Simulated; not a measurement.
# Geometry relaxation, with input and output: Eu4Mn4P4NF3 (part 1 of 5)

- system: Eu4Mn4P4NF3 (defect cell, 16 atoms in the cell)
- method: DFT PBEsol+U, scalar-relativistic, plane waves, PAW, Ueff = 3 eV on Eu f; Ueff = 3.9 eV on Mn d, spin-polarised

The structure derives from an entry of the Crystallography Open Database. It belongs to a series of runs on one base structure; here: N_F, charge +0, atoms relaxed at the host's cell. Figures and captions count atoms from 1; the log counts them from 0 in places.

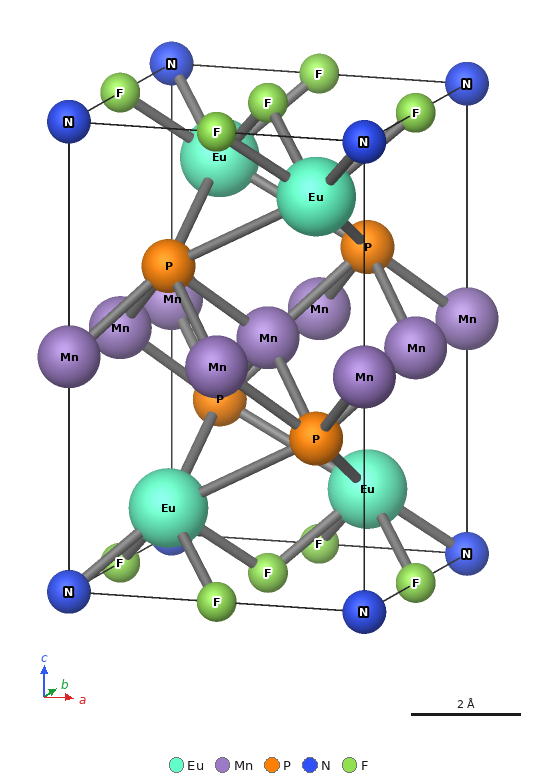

Fig. 1: The structure as given in the input (ball-and-stick view of the cell of the calculation, seen slightly off an axis). An atom can appear more than once, as a periodic image.

Input file
```yaml
crystal:
  lattice:
    - [4.0843527446, -4.0843527446, 0.0]
    - [4.0843527446, 4.0843527446, 0.0]
    - [0.0, 0.0, 8.8574694892]
  atoms:
    - { symbol: Eu, position: [0.75, 0.75, 0.1580305509], spin: 7.37 }
    - { symbol: Eu, position: [0.25, 0.25, 0.1580305509], spin: 7.37 }
    - { symbol: Eu, position: [0.25, 0.75, 0.8419694491], spin: 7.37 }
    - { symbol: Eu, position: [0.75, 0.25, 0.8419694491], spin: 7.37 }
    - { symbol: Mn, position: [0.5, 0.5, 0.5], spin: 4.7 }
    - { symbol: Mn, position: [0.0, 0.0, 0.5], spin: 4.7 }
    - { symbol: Mn, position: [0.0, 0.5, 0.5], spin: 4.7 }
    - { symbol: Mn, position: [0.5, 0.0, 0.5], spin: 4.7 }
    - { symbol: P, position: [0.25, 0.75, 0.327170095] }
    - { symbol: P, position: [0.75, 0.25, 0.327170095] }
    - { symbol: P, position: [0.25, 0.25, 0.672829905] }
    - { symbol: P, position: [0.75, 0.75, 0.672829905] }
    - { symbol: "N", position: [0.0, 0.0, 0.0] }
    - { symbol: F, position: [0.5, 0.5, 0.0] }
    - { symbol: F, position: [0.0, 0.5, 0.0] }
    - { symbol: F, position: [0.5, 0.0, 0.0] }
basis:
  ecutwfc: 420
  xc_grid: 2
kpoints:
  mp_grid: { grid: [4, 4, 3], shift: [0.5, 0.5, 0.0] }
hamiltonian:
  xc: pbesol
  hubbard:
    sites:
      - { species: Eu, l: f, u_eff: 3.0 }
      - { species: Mn, l: d, u_eff: 3.9 }
scf:
  occupations: { method: gaussian, width: 0.05 }
  lower_state_search: "off"
output:
  forces: true
  stress: false
  eigenvalues: true
  populations: true
  hubbard: { sites: [{ species: Eu, l: f }] }
  write_density: true
  write_potential: true
  elf: true
  volumetric_format: npy
magnetization:
  spin_polarized: true
relax:
  adjacent_minimum: "off"
  f_tol: 0.03
  max_steps: 40
```

Hardware: 8 threads of AMD EPYC (Zen 3), 32 GiB of memory available, shared host.

Command:
```bash
dft run input.yaml --threads 8 --pin off --max-ram 14336MiB --backend cpu --events-out ev --progress --plain --runs-dir out
```

The program's output
```
Eu: projections on atomic orbitals take those of the free atom [Kr 4d10] 4f7 5s2 5p6 5d0 6s2, of charge +0.00 (hamiltonian.pseudopotentials.projection_atoms); the dataset's partial waves leave at most 1.0e-3 of an orbital's norm unspanned inside its sphere
Mn: projections on atomic orbitals take those of the free atom [Ne] 3s2 3p6 3d5 4s2, of charge +0.00 (hamiltonian.pseudopotentials.projection_atoms); the dataset's partial waves leave at most 9.0e-7 of an orbital's norm unspanned inside its sphere
P: projections on atomic orbitals take those of the free atom [Ne] 3s2 3p3, of charge +0.00 (hamiltonian.pseudopotentials.projection_atoms); the dataset's partial waves leave at most 1.0e-7 of an orbital's norm unspanned inside its sphere
N: projections on atomic orbitals take those of the free atom [He] 2s2 2p3, of charge +0.00 (hamiltonian.pseudopotentials.projection_atoms); the dataset's partial waves leave at most 9.3e-9 of an orbital's norm unspanned inside its sphere
F: projections on atomic orbitals take those of the free atom [He] 2s2 2p5, of charge +0.00 (hamiltonian.pseudopotentials.projection_atoms); the dataset's partial waves leave at most 1.6e-8 of an orbital's norm unspanned inside its sphere
Engine: dft, x86_64-unknown-linux-gnu
Pseudopotentials: kind: paw
Pseudopotential: Eu, paw, valence charge 17, recommended cutoff 420 eV (normal), Eu.paw
Pseudopotential: Mn, paw, valence charge 15, recommended cutoff 420 eV (normal), Mn.paw
Pseudopotential: P, paw, valence charge 5, recommended cutoff 420 eV (normal), P.paw
Pseudopotential: N, paw, valence charge 5, recommended cutoff 420 eV (normal), N.paw
Pseudopotential: F, paw, valence charge 7, recommended cutoff 420 eV (normal), F.paw
Functional definition: PBEsol
  exchange = pbesol_x
  correlation = pbesol_c
Crystal: 16 atoms, lattice volume = 295.520 Å³
Basis set: ecut = 420 eV, 5825 PW (Γ), exchange–correlation on 80×80×120 points (8 copies of the dense FFT grid, shifted against one another)
Bands: 134, of which v1, the nominal top of the filled ones, is band 87 counted from 1 (86 counted from 0)
Symmetry: 8 space group operations
Space group: P-42m (ITA 111), of the structure as read, at distance tolerance 6.7e-5 Å
Magnetic group: BNS 111.251 (UNI 911), of the structure as read, at distance tolerance 6.7e-5 Å
k-points: 6 of 48 (time reversal used)
Non-local potential: Eu, projectors of the file, l = 0: 3, l = 1: 2, l = 2: 2, l = 3: 3
Non-local potential: Mn, projectors of the file, l = 0: 3, l = 1: 2, l = 2: 3, l = 3: 1
Non-local potential: P, projectors of the file, l = 0: 2, l = 1: 2, l = 2: 2
Non-local potential: N, projectors of the file, l = 0: 2, l = 1: 2, l = 2: 1
Non-local potential: F, projectors of the file, l = 0: 2, l = 1: 2, l = 2: 1
PAW form: soft (Blöchl's): semilocal exchange-correlation on the pseudo side does not see the compensation charge
PAW frozen core: Eu, regenerated for the run's functional, and the local potential with it (the file was generated under x = pbe(κ = 0.804, μ = 0.2195149727645171), c = pbe(β = 0.06672455060314922))
PAW frozen core: Mn, regenerated for the run's functional, and the local potential with it (the file was generated under x = pbe(κ = 0.804, μ = 0.2195149727645171), c = pbe(β = 0.06672455060314922))
PAW frozen core: P, regenerated for the run's functional, and the local potential with it (the file was generated under x = pbe(κ = 0.804, μ = 0.2195149727645171), c = pbe(β = 0.06672455060314922))
PAW frozen core: N, regenerated for the run's functional, and the local potential with it (the file was generated under x = pbe(κ = 0.804, μ = 0.2195149727645171), c = pbe(β = 0.06672455060314922))
PAW frozen core: F, regenerated for the run's functional, and the local potential with it (the file was generated under x = pbe(κ = 0.804, μ = 0.2195149727645171), c = pbe(β = 0.06672455060314922))
PAW one-centre angular grid: Eu, 590 points (default); XC on 64 Gauss nodes
PAW one-centre angular grid: Mn, 590 points (default); XC on 64 Gauss nodes
PAW one-centre angular grid: P, 110 points (default); XC on 64 Gauss nodes
PAW one-centre angular grid: N, 110 points (default); XC on 64 Gauss nodes
PAW one-centre angular grid: F, 110 points (default); XC on 64 Gauss nodes
Initial density: superposition of atomic densities (chi_scale 0.1, normalization cell, long waves kept whole (reshape's long-wave potential 5.17 eV rms))
Starting moments: Σ|m| = 48.28 μB on 8 of 16 sites
Initial wavefunctions: pseudopotential atomic-orbital guess
Functional: x = pbesol(κ = 0.804, μ = 0.12345679012345678), c = pbesol(β = 0.046)
```

The PBEsol+U relaxation behind this (16 atoms in its input) needed 1.8 min of wall time on 8 threads of AMD EPYC 7R43 (Zen 3). The machine was shared with other jobs. The program was a development build.
